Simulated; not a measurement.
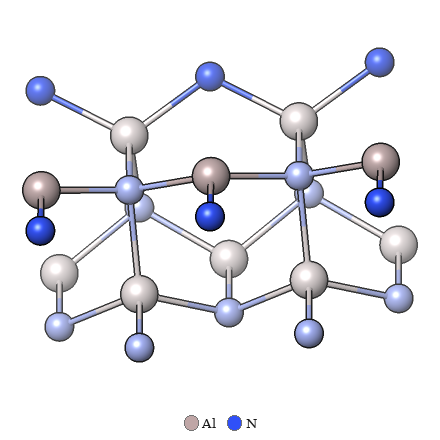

The system is CO on an AlN(100) slab cut from the P6_3mc phase, its upper half relaxed before the scan (16 atoms of substrate and one adsorbate in a 2 × 1 cell); the picture shows it without the atoms that are moved over the map. CO (O end down) is moved over the surface cell at a fixed height above a rigid substrate; the origin of the map has the adsorbate above N15; the height is held at 3.80 Å. Places are given modulo a cell vector. The map is drawn in real space over the plane of the surface. The grid has 4 × 4 points; 12 points were computed and 4 follow by symmetry. Places are given in fractions of the 1 × 1 surface cell. Energies: meV, counted from the lowest grid point. At a fixed height the lowest place need not be the adsorption site. All numbers below come from DFT PBE+D3(BJ), scalar-relativistic, plane waves, PAW. Settings: cutoff 420 eV, k-mesh 5×6×1, gaussian smearing 0.05 eV, no spin polarisation.

Range: position of O17 along the first surface vector from 0.00 to 0.75; position of O17 along the second surface vector from 0.00 to 0.75.

Q: Predict the map.

A: The lowest grid point is at (0/4, 2/4) of the cell vectors. The highest grid point, the top site over a surface N atom, (0/4, 0/4) of the cell vectors, lies 23.0 meV above the lowest.

```csv
"second ↓, first →",0/4,1/4,2/4,3/4
3/4,15.0,14.3,13.6,14.3
2/4,0.0,0.5,1.0,0.5
1/4,7.6,7.0,6.4,7.0
0/4,23.0,21.3,19.5,21.3
```

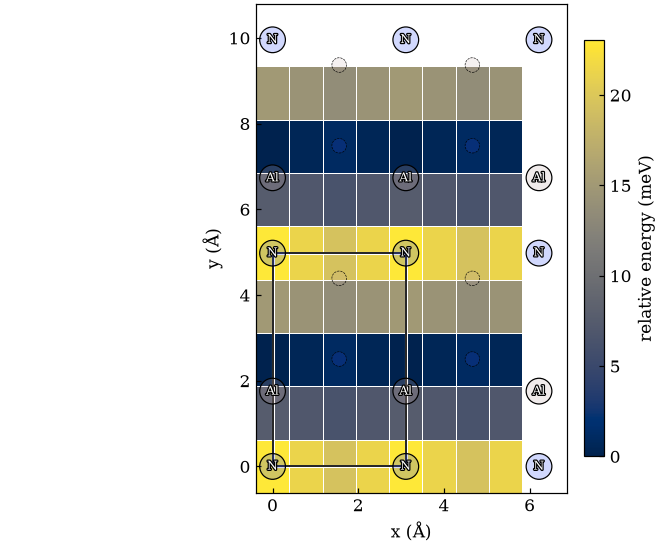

In the figure: one coloured cell a grid point, labelled circles for the atoms of the top layer and small ones for the second layer, the outline of one cell of the 2 × 2 shown.

Each point was launched as `dft run input.yaml --threads 1 --pin off --max-ram 3072MiB --backend cpu --events-out ev --progress --plain --runs-dir out`. Time for the 12 points that were run: 7 min on 1 thread of AMD EPYC 9R45 96-Core Processor (Zen 5), with other jobs on the host.

PAW datasets: the set soft_1.
